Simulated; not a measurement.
**Band gap of LiTaO3 (R3c) from density functionals to GW**

Wanted: a ladder of band gaps for LiTaO3 (R3c), from density functionals to G0W0.

Program: an electronic-structure code. Level of theory: density functionals, hybrids and G0W0, plane waves, PAW. Results are calculated unless marked as measured.

## (1) Set-up

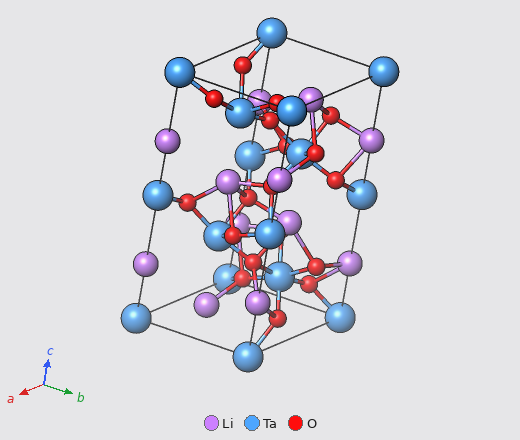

The cell as given, from a free direction (lithium purple, tantalum blue, oxygen red). This picture shows the conventional cell, with its axes. Bonds to atoms that aren't drawn are left out. Some periodic images of atoms are drawn too.

Structure file:

```cif
data_structure
_symmetry_space_group_name_H-M 'P 1'
_symmetry_Int_Tables_number 1
_cell_length_a 5.4738
_cell_length_b 5.4738
_cell_length_c 5.4738
_cell_angle_alpha 56.171
_cell_angle_beta 56.171
_cell_angle_gamma 56.171
_cell_volume 105.69
loop_
_atom_site_label
_atom_site_type_symbol
_atom_site_fract_x
_atom_site_fract_y
_atom_site_fract_z
_atom_site_occupancy
Li1 Li 0.28080 0.28080 0.28080 1
Li2 Li 0.78080 0.78080 0.78080 1
Ta3 Ta 0.00090 0.00090 0.00090 1
Ta4 Ta 0.50090 0.50090 0.50090 1
O5 O 0.11927 0.36370 0.72643 1
O6 O 0.72643 0.11927 0.36370 1
O7 O 0.36370 0.72643 0.11927 1
O8 O 0.22643 0.86370 0.61927 1
O9 O 0.86370 0.61927 0.22643 1
O10 O 0.61927 0.22643 0.86370 1
```

The cell and positions come from the Crystallography Open Database and are kept as given unless a step says otherwise. Spin-orbit coupling is left out unless a step names it. The default PAW set here is soft_2. Its files were made with PBE.

## (2) LDA on the 6×6×6 mesh

Levels along a band path and on the mesh show where this functional puts the band edges.

This step: DFT, LDA, plane waves, PAW.

File input.yaml:

```yaml
crystal:
  lattice:
    - [2.577, 1.4878316437, 4.5943333333]
    - [-2.577, 1.4878316437, 4.5943333333]
    - [0.0, -2.9756632874, 4.5943333333]
  atoms:
    - { symbol: Li, position: [0.2808, 0.2808, 0.2808] }
    - { symbol: Li, position: [0.7808, 0.7808, 0.7808] }
    - { symbol: Ta, position: [0.0009, 0.0009, 0.0009] }
    - { symbol: Ta, position: [0.5009, 0.5009, 0.5009] }
    - { symbol: O, position: [0.11927, 0.3637, 0.72643] }
    - { symbol: O, position: [0.72643, 0.11927, 0.3637] }
    - { symbol: O, position: [0.3637, 0.72643, 0.11927] }
    - { symbol: O, position: [0.22643, 0.8637, 0.61927] }
    - { symbol: O, position: [0.8637, 0.61927, 0.22643] }
    - { symbol: O, position: [0.61927, 0.22643, 0.8637] }
kpoints:
  mp_grid: { grid: [6, 6, 6] }
  band_path:
    path:
      - [[0.0, 0.0, 0.0], [-0.5, -0.5, -0.5], [-0.5, -0.23658182, -0.76341818]]
      - [[-0.23658182, 0.23658182, -0.5], [0.0, 0.0, -0.5], [0.0, 0.0, 0.0], [0.0, 0.36829091, -0.36829091]]
      - [[-0.36829091, 0.0, -0.63170909], [-0.5, 0.0, -0.5], [0.0, 0.0, 0.0]]
    npoints: 10
hamiltonian:
  xc: lda
scf:
  occupations: { method: fermi_dirac, width: 0.02 }
  n_extra_bands: 7
output:
  eigenvalues: true
  write_density: true
  write_potential: true
  elf: true
  volumetric_format: npy
```

The run is started by

```
dft run input.yaml --threads 3 --pin off --max-ram 92160MiB --backend cuda --events-out ev --progress --plain --runs-dir out --devices 1 --max-vram 13GiB  # rebuilt from the run's record
```

Numbers of over 12 decimals in the logs are rounded to 6 here.

Log:

```text
scf.n_extra_bands = 7 over 34 filled bands (N_el = 68.0): the run solves 41 bands
GPUs: using 1 of 1 available (devices: 1).
Engine: dft, x86_64-unknown-linux-gnu
Pseudopotentials: kind: paw
Pseudopotential: Li, paw, valence charge 3, recommended cutoff 420 eV (normal), Li.paw
Pseudopotential: Ta, paw, valence charge 13, recommended cutoff 420 eV (normal), Ta.paw
Pseudopotential: O, paw, valence charge 6, recommended cutoff 420 eV (normal), O.paw
Functional definition: SPW92
  exchange = slater_x
  correlation = pw_c
device memory: the entry about to start is reckoned to put 2.3 GiB on a device that reports 61.4 GiB free (of which the cap on the GPU budget leaves the run 13.0 GiB)
GPU FFT provider: cuFFT
GPU libraries: cuBLAS 13.8.2, cuFFT 12.4.0, cuSOLVER 12.3.4
Crystal: 10 atoms, lattice volume = 105.692 Å³
Basis set: ecut = 420 eV, 2079 PW (Γ)
Bands: 41, of which v1, the nominal top of the filled ones, is band 34 counted from 1 (33 counted from 0)
Symmetry: 6 space group operations
Space group: R3c (ITA 161), of the structure as read, at distance tolerance 4.7e-5 Å
k-points: 32 of 216 (time reversal used)
Non-local potential: Li, projectors of the file, l = 0: 3, l = 1: 2, l = 2: 1
Non-local potential: Ta, projectors of the file, l = 0: 3, l = 1: 2, l = 2: 2, l = 3: 1
Non-local potential: O, projectors of the file, l = 0: 2, l = 1: 2, l = 2: 1
PAW form: soft (Blöchl's): semilocal exchange-correlation on the pseudo side does not see the compensation charge
PAW frozen core: Ta, regenerated for the run's functional, and the local potential with it (the file was generated under x = pbe(κ = 0.804, μ = 0.219515), c = pbe(β = 0.066725))
PAW frozen core: O, regenerated for the run's functional, and the local potential with it (the file was generated under x = pbe(κ = 0.804, μ = 0.219515), c = pbe(β = 0.066725))
PAW one-centre angular grid: Li, 110 points (default); XC on 64 Gauss nodes
PAW one-centre angular grid: Ta, 590 points (default); XC on 64 Gauss nodes
PAW one-centre angular grid: O, 110 points (default); XC on 64 Gauss nodes
Initial density: superposition of atomic densities (neutral atoms: chi_scale 0, normalization atom), corrected by the library's trained network
Initial wavefunctions: pseudopotential atomic-orbital guess
GPU buffer pool allocated for 64000 grid points (all kernels)
GPU transforms: local potential and band sums: pruned to the plane-wave sphere, on 40×40×40
Functional: x = slater, c = lda
SCF iter   1: F=—  HF=-23112.874933 eV  |F-HF|=—  |Δ(HF+E_count)|=         —  Δρ=2.06e-2  dr2=4.30e-1  ethr=1.77e-3  ⟨swp⟩=7.1  Hψ=5853  notcnv=0
preconditioner: auto → Resta (q_TF=auto, 2.535 Å⁻¹)  ε∞=6.1  [insulator: Δε(μ)=3.482 eV  Ē_g=11.037 eV  σ=0.020 eV  W_gap=1.00  n_scr=26 (ndim 8)  ℏωp=25.0 eV  f_vac=0.018  D(μ)=0.00/eV (n_scr^D=0)  ε∞_Penn≈6.1]
SCF iter   2: F=—  HF=-23112.772767 eV  |F-HF|=—  |Δ(HF+E_count)|=   1.02e-1  Δρ=6.21e-3  dr2=1.78e-2  ethr=6.33e-4  ⟨swp⟩=2.5  Hψ=2355  notcnv=0  defer=32
SCF iter   3: F=—  HF=-23112.767240 eV  |F-HF|=—  |Δ(HF+E_count)|=   5.53e-3  Δρ=2.36e-3  dr2=3.07e-3  ethr=2.62e-5  ⟨swp⟩=2.0  Hψ=2193  notcnv=0  defer=32
SCF iter   4: F=—  HF=-23112.766177 eV  |F-HF|=—  |Δ(HF+E_count)|=   1.06e-3  Δρ=4.83e-4  dr2=2.12e-4  ethr=4.51e-6  ⟨swp⟩=2.1  Hψ=1405  notcnv=0  defer=32
SCF iter   5: F=—  HF=-23112.765877 eV  |F-HF|=—  |Δ(HF+E_count)|=   3.00e-4  Δρ=7.57e-5  dr2=7.42e-6  ethr=3.12e-7  ⟨swp⟩=2.0  Hψ=1759  notcnv=0  defer=32
SCF iter   6: F=—  HF=-23112.766031 eV  |F-HF|=—  |Δ(HF+E_count)|=   1.54e-4  Δρ=1.73e-5  dr2=4.57e-7  ethr=1.09e-8  ⟨swp⟩=2.4  Hψ=2047  notcnv=0  defer=32
SCF iter   7: F=-23112.766031 eV  HF=-23112.766031 eV  |F-HF|=3.03e-9  |Δ(HF+E_count)|=   1.01e-9  Δρ=4.16e-6  dr2=1.83e-8  ethr=1.47e-10  ⟨swp⟩=8.2  Hψ=3757  notcnv=0
SCF 1 converged in 7 iterations: F = -23112.766031 eV  dr2 = 1.83e-8
[...]
device memory: the entry about to start is reckoned to put 2.4 GiB on a device that reports 57.9 GiB free (of which the cap on the GPU budget leaves the run 13.0 GiB)
NSCF: frozen V_eff on 73 k-points
SCF converged after 7 iterations
Free energy (F): -23112.766031 eV
Harris-Foulkes:  -23112.766031 eV  (|F-HF|=3.03e-9)
Internal energy: -23112.766031 eV  (E = F + TS)
E sigma→0 (E₀):  -23112.766031 eV
Fermi energy:    9.211547 eV
--- Per-component energies (eV) ---
  E_band       = -607.173829
  E_kinetic    = 1816.851738
  E_local      = -4002.343802  (includes V_loc(G=0)·N_el)
  E_nonlocal   = 273.767224
  E_hartree    = 1389.490501
  E_xc         = -888.485712
  E_vxc        = -993.340719  (∫ρ·V_xc dr)
  E_paw        = -17218.735818  (= ΣΔE_a)
  E_vpaw       = -481.106751  (= ΣTr[D̂ρ^β])
  E_aug_tail   = 0.015459  (compensation charges beyond the density's cutoff)
  E_ewald      = -4484.424955
  E_core_change = 1.099334  (= ΣΔE_core)
  E_smearing   = -0.000000  (= −TS)
  E_closure    = -0.000000  (closes the sum)
  Σ components = -23112.766031   (vs F -23112.766031, Δ=0.00e0)
--- Band table (eV; the first three rows and the last of 32) ---
  k-point 0: bands = [... 30 lower, 6.8224, 6.9412, 7.2943, 7.2943, 11.0900, 11.0900, 11.4428, 13.1786, ... 3 higher]
  k-point 1: bands = [... 30 lower, 6.9317, 6.9933, 7.1624, 7.2319, 11.2240, 11.2476, 11.5927, 13.1882, ... 3 higher]
  k-point 2: bands = [... 30 lower, 6.8825, 6.9760, 7.1032, 7.2094, 11.5233, 11.6498, 12.1027, 12.8286, ... 3 higher]
  k-point 31: bands = [... 30 lower, 7.0102, 7.0102, 7.0102, 7.0102, 12.4671, 12.4671, 12.7705, 12.7705, ... 3 higher]
```

Elapsed: 8.1 s, on 1 × NVIDIA H100 80GB HBM3 (shared by 6 runs) with 3 threads of AMD EPYC 7R13 (Zen 3), shared host; peak memory 0.96 GiB.

This step gave:

* filled bands: 34
* gap: 3.775 eV
* valence top at: k = (-0.150, -0.150, -0.150)
* conduction bottom at: Γ
* least direct gap: 3.796 eV

Over mesh and path the gap is 3.775 eV, from k = (-0.150, -0.150, -0.150) to k = Γ. The least direct gap found is 3.796 eV, at k = Γ.

## (3) LDA+SOC on the 6×6×6 mesh

This run has two-component orbitals with spin-orbit coupling.

This step: DFT, LDA with spin-orbit coupling, plane waves, PAW.

input.yaml, the sections that differ from step 2:

```yaml
kpoints:
  mp_grid: { grid: [6, 6, 6] }
  band_path:
    path:
      - [0.0, 0.0, 0.0]
      - [-0.5, -0.5, -0.5]
      - [-0.5, -0.23658182, -0.76341818]
      - [-0.23658182, 0.23658182, -0.5]
      - [0.0, 0.0, -0.5]
      - [0.0, 0.36829091, -0.36829091]
      - [-0.36829091, 0.0, -0.63170909]
      - [-0.5, 0.0, -0.5]
      - [-0.15, -0.15, -0.15]
    npoints: 1
scf:
  occupations: { method: fixed }
  n_extra_bands: 14
magnetization:
  noncollinear: true
  spin_orbit: true
output:
  eigenvalues: true
# crystal, hamiltonian: as in step 2
```

Log:

```text
[...]
GPUs: using 1 of 1 available (devices: 1).
[...]
non-collinear run that drives no moment, with spin-orbit: no starting moment large enough to seed its density (crystal.atoms[].spin), no starting occupations that ask for one, no magnetisation constraint and no magnetic field, so the semilocal B_xc is pinned to zero
[...]
GPU FFT provider: cuFFT
GPU libraries: cuBLAS 13.8.2, cuFFT 12.4.0, cuSOLVER 12.3.4
Crystal: 10 atoms, lattice volume = 105.692 Å³
Basis set: ecut = 420 eV, 2079 PW (Γ)
Bands: 82, of which v1, the nominal top of the filled ones, is band 68 counted from 1 (67 counted from 0)
Symmetry: 6 space group operations + 6 with time reversal
[...]
k-points: 32 of 216 (time reversal used)
Projection manifold: j_resolved (fully-relativistic pseudo-atomic orbitals)
[...]
GPU buffer pool allocated for 64000 grid points (all kernels)
[...]
site 5: m = (+0.0000, +0.0000, +0.0000) μB, |m| = 0.0000 μB  (R = 0.79 Å)
  site 6: m = (+0.0000, +0.0000, +0.0000) μB, |m| = 0.0000 μB  (R = 0.79 Å)
  site 7: m = (+0.0000, +0.0000, +0.0000) μB, |m| = 0.0000 μB  (R = 0.79 Å)
  site 8: m = (+0.0000, +0.0000, +0.0000) μB, |m| = 0.0000 μB  (R = 0.79 Å)
  site 9: m = (+0.0000, +0.0000, +0.0000) μB, |m| = 0.0000 μB  (R = 0.79 Å)
Free energy (F): -23156.068082 eV
[...]
Internal energy: -23156.068082 eV  (E = F + TS)
E sigma→0 (E₀):  -23156.068082 eV
Fermi energy:    7.335478 eV
[...]
--- Band table (eV; the first three rows and the last of 32) ---
  k-point 0: bands = [... 64 lower, 7.2783, 7.2783, 7.3105, 7.3105, 10.9925, 10.9925, 11.0976, 11.0976, ... 10 higher]
  k-point 1: bands = [... 64 lower, 7.1591, 7.1625, 7.2280, 7.2389, 11.0836, 11.1122, 11.2469, 11.3916, ... 10 higher]
  k-point 2: bands = [... 64 lower, 7.1034, 7.1062, 7.2022, 7.2239, 11.3606, 11.5262, 11.6699, 11.6972, ... 10 higher]
  k-point 31: bands = [... 64 lower, 7.0323, 7.0323, 7.0351, 7.0351, 12.3939, 12.3939, 12.3939, 12.3939, ... 10 higher]
[key lines of the parts left out:]
SCF converged after 8 iterations
Magnetization: |M| = 0.0000 μB,  M = (+0.0000, +0.0000, +0.0000) μB
```

Run time: 7 s. Hardware: 1 × NVIDIA H100 80GB HBM3 (shared by 6 runs) with 3 threads; peak memory 0.97 GiB.

Numbers from this step:

- gap: 3.657 eV
- valence top at: k = (-0.150, -0.150, -0.150)
- conduction bottom at: Γ
- least direct gap: 3.682 eV

Over mesh and listed points the gap is 3.657 eV, from k = (-0.150, -0.150, -0.150) to k = Γ. The least direct gap found is 3.682 eV, at k = Γ. LDA+SOC against LDA: 3.657 − 3.775 = −0.118 eV, with the same mesh, set of files (read in its fully relativistic form for the spin-orbit run) and cutoff, and both edges at the same k points. The spin-orbit run sees mesh and listed points alone, so its gap is an upper bound: the coupling can move an edge off these points, the more so as this crystal has no centre of inversion, and the change over the zone, its sign included where it is small, is not known.

## (4) HSE06 on the 4×4×4 mesh

HSE06 mixes in a quarter of exact exchange at short range.

This step: DFT, HSE06, plane waves, PAW.

input.yaml, as its differences from that of step 3:

```diff
@@ -17,3 +17,3 @@
 kpoints:
-  mp_grid: { grid: [6, 6, 6] }
+  mp_grid: { grid: [4, 4, 4] }
   band_path:
@@ -31,9 +31,6 @@
 hamiltonian:
-  xc: lda
+  xc: hse06
 scf:
   occupations: { method: fixed }
-  n_extra_bands: 14
-magnetization:
-  noncollinear: true
-  spin_orbit: true
+  n_extra_bands: 7
 output:
```

Log:

```text
[...]
GPUs: using 1 of 1 available (devices: 1).
[...]
davidson cushion auto → on  (no smearing: the cushion is to keep the highest requested band from converging to the state above it; pin scf.eigensolver.cushion to override)
[...]
GPU FFT provider: cuFFT
GPU libraries: cuBLAS 13.8.2, cuFFT 12.4.0, cuSOLVER 12.3.4
Crystal: 10 atoms, lattice volume = 105.692 Å³
Basis set: ecut = 420 eV, 2079 PW (Γ)
[...]
Fermi energy:    6.559922 eV
[...]
--- Band table (eV; the first three rows and the last of 13) ---
  k-point 0: bands = [... 30 lower, 6.0423, 6.2149, 6.5599, 6.5599, 11.9934, 11.9934, 12.3469, 14.1934, ... 3 higher]
  k-point 1: bands = [... 30 lower, 6.1349, 6.1979, 6.3775, 6.4946, 12.2718, 12.3235, 12.7529, 14.1094, ... 3 higher]
  k-point 2: bands = [... 30 lower, 6.1943, 6.1943, 6.3135, 6.3135, 12.8293, 12.8293, 13.5555, 13.5555, ... 3 higher]
  k-point 12: bands = [... 30 lower, 6.2519, 6.2519, 6.2519, 6.2519, 13.4647, 13.4647, 13.7784, 13.7784, ... 3 higher]
[key lines of the parts left out:]
Free energy (F): -23691.021076 eV
```

Elapsed: 26 s, on 1 × NVIDIA H100 80GB HBM3 (shared by 6 runs) with 3 threads; peak memory 1.5 GiB.

This step gave:

- gap: 5.414 eV
- valence top at: k = (-0.150, -0.150, -0.150)
- conduction bottom at: Γ
- least direct gap: 5.433 eV
- exact-exchange fraction: 0.25

Over mesh and listed points the gap is 5.414 eV, from k = (-0.150, -0.150, -0.150) to k = Γ. The least direct gap found is 5.433 eV, at k = Γ. On the 4×4×4 mesh alone the same run gives 5.433 eV, so that mesh misses an edge of HSE06: 5.433 − 5.414 = +0.019 eV. HSE06 against LDA: 5.414 − 3.775 = +1.639 eV. The runs also differ in mesh (6×6×6 and 4×4×4), so how much of this comes from the functional alone is not known.

## (5) PBE0 on the 4×4×4 mesh

PBE0 mixes in a quarter of exact exchange at all distances.

This step: DFT, PBE0, plane waves, PAW.

input.yaml, as its differences from that of step 4:

```diff
@@ -31,3 +31,3 @@
 hamiltonian:
-  xc: hse06
+  xc: pbe0
 scf:
```

Log:

```text
[...]
GPUs: using 1 of 1 available (devices: 1).
[...]
GPU FFT provider: cuFFT
GPU libraries: cuBLAS 13.8.2, cuFFT 12.4.0, cuSOLVER 12.3.4
Crystal: 10 atoms, lattice volume = 105.692 Å³
Basis set: ecut = 420 eV, 2079 PW (Γ)
Bands: 41, of which v1, the nominal top of the filled ones, is band 34 counted from 1 (33 counted from 0)
Symmetry: 6 space group operations
[...]
k-points: 13 of 64 (time reversal used)
[...]
Fermi energy:    6.169252 eV
[...]
--- Band table (eV; the first three rows and the last of 13) ---
  k-point 0: bands = [... 30 lower, 5.6475, 5.8293, 6.1693, 6.1693, 12.3628, 12.3628, 12.7188, 14.5832, ... 3 higher]
  k-point 1: bands = [... 30 lower, 5.7456, 5.8055, 5.9810, 6.1010, 12.6443, 12.6967, 13.1313, 14.5012, ... 3 higher]
  k-point 2: bands = [... 30 lower, 5.8006, 5.8006, 5.9198, 5.9198, 13.2096, 13.2096, 13.9421, 13.9421, ... 3 higher]
  k-point 12: bands = [... 30 lower, 5.8579, 5.8579, 5.8579, 5.8579, 13.8469, 13.8469, 14.1706, 14.1706, ... 3 higher]
[key lines of the parts left out:]
Free energy (F): -23686.857966 eV
```

The job ended after 27 s (1 × NVIDIA H100 80GB HBM3 (shared by 6 runs) with 3 threads; peak memory 1.5 GiB; 49 s of CPU time).

Numbers from this step:

| Quantity | Value |
| --- | --- |
| gap | 6.174 eV |
| valence top at | k = (-0.150, -0.150, -0.150) |
| conduction bottom at | Γ |
| least direct gap | 6.194 eV |
| exact-exchange fraction | 0.25 |

Over mesh and listed points the gap is 6.174 eV, from k = (-0.150, -0.150, -0.150) to k = Γ. The least direct gap found is 6.194 eV, at k = Γ. On the 4×4×4 mesh alone the same run gives 6.194 eV, so that mesh misses an edge of PBE0: 6.194 − 6.174 = +0.020 eV. PBE0 against HSE06: 6.174 − 5.414 = +0.760 eV, with the same mesh, files and cutoff, and both edges at the same k points.

## (6) G0W0@LDA, 4×4×4 mesh, 579 empty bands, screening to 180 eV

G0W0 replaces the xc potential by a self-energy built once from the orbitals of the start. Levels are corrected in the window of bands that the input names, at points of the mesh.

This step: G0W0 on LDA, plane waves, PAW.

input.yaml, as its differences from that of step 5:

```diff
@@ -18,20 +18,11 @@
   mp_grid: { grid: [4, 4, 4] }
-  band_path:
-    path:
-      - [0.0, 0.0, 0.0]
-      - [-0.5, -0.5, -0.5]
-      - [-0.5, -0.23658182, -0.76341818]
-      - [-0.23658182, 0.23658182, -0.5]
-      - [0.0, 0.0, -0.5]
-      - [0.0, 0.36829091, -0.36829091]
-      - [-0.36829091, 0.0, -0.63170909]
-      - [-0.5, 0.0, -0.5]
-      - [-0.15, -0.15, -0.15]
-    npoints: 1
 hamiltonian:
-  xc: pbe0
+  xc: lda
 scf:
   occupations: { method: fixed }
-  n_extra_bands: 7
-output:
-  eigenvalues: true
+gw:
+  n_empty_bands: 579
+  ecut_chi: 180.0
+  qp_bands: [v3, c3]
+  qp_kpoints: band_edges
+  screening: { model: contour_deformation }
```

Log:

```text
GPUs: using 1 of 1 available (devices: 1).
[...]
GPU FFT provider: cuFFT
GPU libraries: cuBLAS 13.8.2, cuFFT 12.4.0, cuSOLVER 12.3.4
Crystal: 10 atoms, lattice volume = 105.692 Å³
Basis set: ecut = 420 eV, 2079 PW (Γ)
Bands: 44, of which v1, the nominal top of the filled ones, is band 34 counted from 1 (33 counted from 0)
Symmetry: 6 space group operations
[...]
k-points: 13 of 64 (time reversal used)
[...]
1    33      7.1213   -25.5795     4.3981   -20.5486  0.7379     6.4821     6.4886  root
[...]
12    34      7.0103   -25.6352     4.4100   -20.5837  0.7380     6.3621     6.3689  root
    12    35     12.4670   -13.8299    -5.1378   -20.1026  0.7777    13.6219    13.6018  root
    12    36     12.4670   -13.8299    -5.1378   -20.1026  0.7777    13.6219    13.6018  root
    12    37     12.7704   -15.0356    -5.1859   -21.4110  0.7665    13.9844    13.9598  root
[key lines of the parts left out:]
SCF converged after 7 iterations
Free energy (F): -23112.765762 eV
Fermi energy:    7.294415 eV
```

Run time: 72 s. Hardware: 1 × NVIDIA H100 80GB HBM3 (shared by 6 runs) with 3 threads; peak memory 2.1 GiB.

Numbers from this step:

* bands summed: 613
* RPA ε∞ on this mesh (eigenvalues): 4.911, 4.911, 5.009
* plane waves in the screening matrix: 563
* G0W0 gap over the corrected points: 5.534 eV
* k of the valence top: 0, 0, 0
* k of the conduction bottom: 0, 0, 0
* starting gap on the mesh: 3.795 eV
* Z at the valence top: 0.7411
* Z at the conduction bottom: 0.7952
* least direct G0W0 gap over the corrected points: 5.534 eV

Over all 13 irreducible mesh points the G0W0 gap is 5.534 eV, direct, at k = Γ. The LDA gap of this run on the mesh is 3.795 eV. The two states that bound the G0W0 gap lie that far apart at the start, so the correction of the gap is 5.534 − 3.795 = +1.739 eV.

[end of part 1 of 2]

[Paths, hosts, dates, memory and timing lines, banners, echoed tables and standing remarks are left out of the program output.]

[Logs are printed without paths, hosts, clocks, repeated set-up lines and the standing remarks that a program may print on its own settings, such as how far it seeks lower states.]

[Runs of the session that timed out or met a known fault of the program may be left out.]

[Cells called generated may have been cut or substituted from an entry of the Crystallography Open Database or the Materials Project.]

[Hosts, paths, dates, database ids (printed as entryN), source tags and the programs' standing remarks are cut or masked in the printed files.]

[Where an RPA ε∞ is given, it is that of the G0W0 mesh and is not shown converged in it. Names of k-points follow the symmetry that the program found, which can be lower than the space group named. Band edges on a path are those of the sampled points; other points can move an edge, and change direct to indirect where valleys lie close.]

[Hybrid gaps are those of their k-mesh and are not shown converged in it.]
